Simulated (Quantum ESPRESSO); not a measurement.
# Zone-centre vibrations of ZrS₂

ZrS₂ in the trigonal space group P3̄m1, with a = 3.596 Å and c = 5.653 Å. Zone-centre modes computed with LDA in Quantum ESPRESSO (a plane-wave cutoff of 952 eV and 9 × 9 × 4 k-points), at the computed lattice constants. Each line is drawn with a width of 12 cm⁻¹, chosen for the plot; the lines are those of transverse modes, and the longitudinal ones of polar modes lie higher.

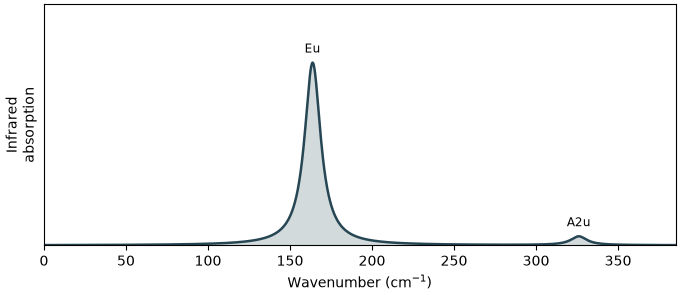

**At which wavenumber is the strongest infrared line?** 163.8 cm⁻¹.

**How many lines does the infrared spectrum show, counting those above 3 % of the strongest?** Two, although there are 6 optical modes at the zone centre.

| frequency (cm⁻¹) | modes | symmetry | infrared (strongest = 100) |
| --- | --- | --- | --- |
| 163.8 | 2 | Eu | 100 |
| 255.4 | 2 | Eg | 0 |
| 321.0 | 1 | A1g | 0 |
| 326.1 | 1 | A2u | 4.8 |

Measured cost of this study's runs, whether or not they are used above (LDA, ZrS2, 3 atoms, k-mesh 9×9×4, cutoff 70 Ry), on shared hosts:

| program | run | hardware | wall time |
| --- | --- | --- | --- |
| Quantum ESPRESSO's pw.x | SCF | 4 MPI ranks of Arm Neoverse V1 | 19 s |
| Quantum ESPRESSO's ph.x | phonons by linear response | 4 MPI ranks of Arm Neoverse V1 | 8.1 min |
| Quantum ESPRESSO's dynmat.x | zone-centre modes, IR and Raman | 1 thread of Arm Neoverse V1 | 0.46 s |

Each time is that of one step. Some steps read the files of earlier runs, which need not all be listed here.

[This study's Quantum ESPRESSO runs used version 7.5.]
